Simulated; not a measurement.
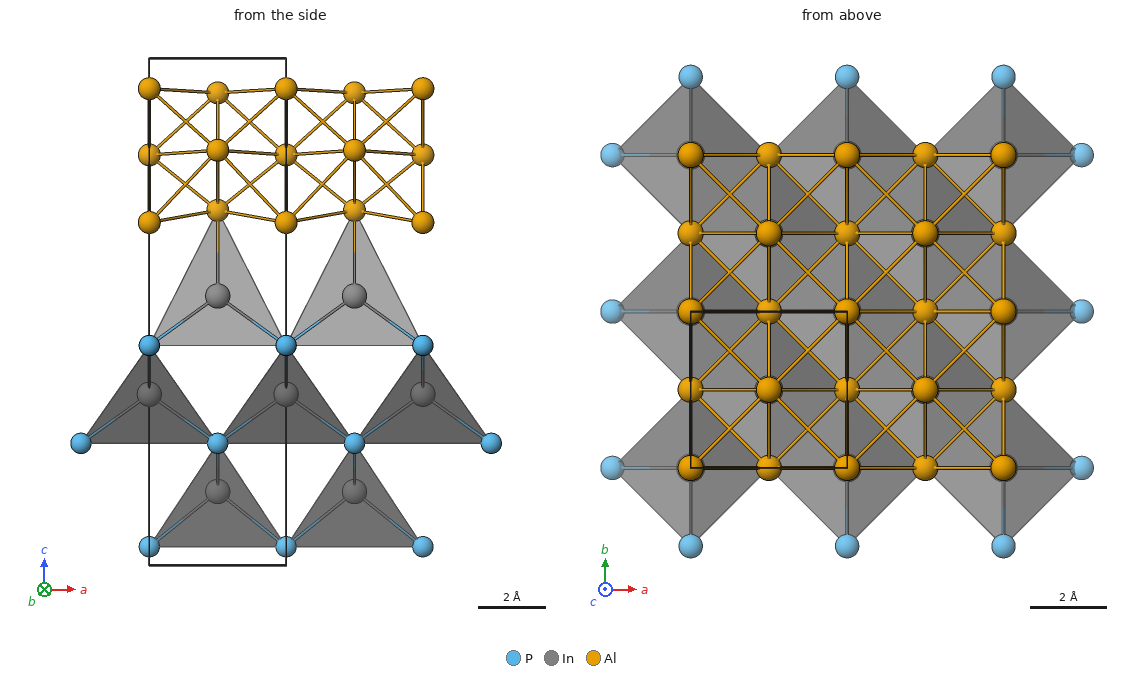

A polyhedral picture of a periodic stack of two materials, seen from the side and from above; the box is the simulation cell in a reduced setting, and 2×2 cells are drawn in the plane (a layer on the cell's face shows at both ends).

Which crystals and which planes make up the interface?

Answer. InP (1 0 0) (F-43m, 6 atoms) and Al (1 0 0) (Fm-3m, 6 atoms).

Give the in-plane cell and the period of the stack.

Answer. The in-plane vectors are 4.12 and 4.12 Å long, those of InP, to which Al is strained; the stack repeats after 15.3 Å.

The atoms and the stacking vector were relaxed with DFT LDA, scalar-relativistic, plane waves, PAW, the in-plane cell held. The two parents, named as they started, are listed structures, not always the stable forms, and thin layers can change their stacking on relaxation.

Cost: the LDA cell relaxation behind this (12 atoms in its input) took 55 s on 4 threads of Intel Xeon 6975P-C (Granite Rapids), with a peak memory of 0.91 GiB. The host was shared with other jobs. The program was a development build.
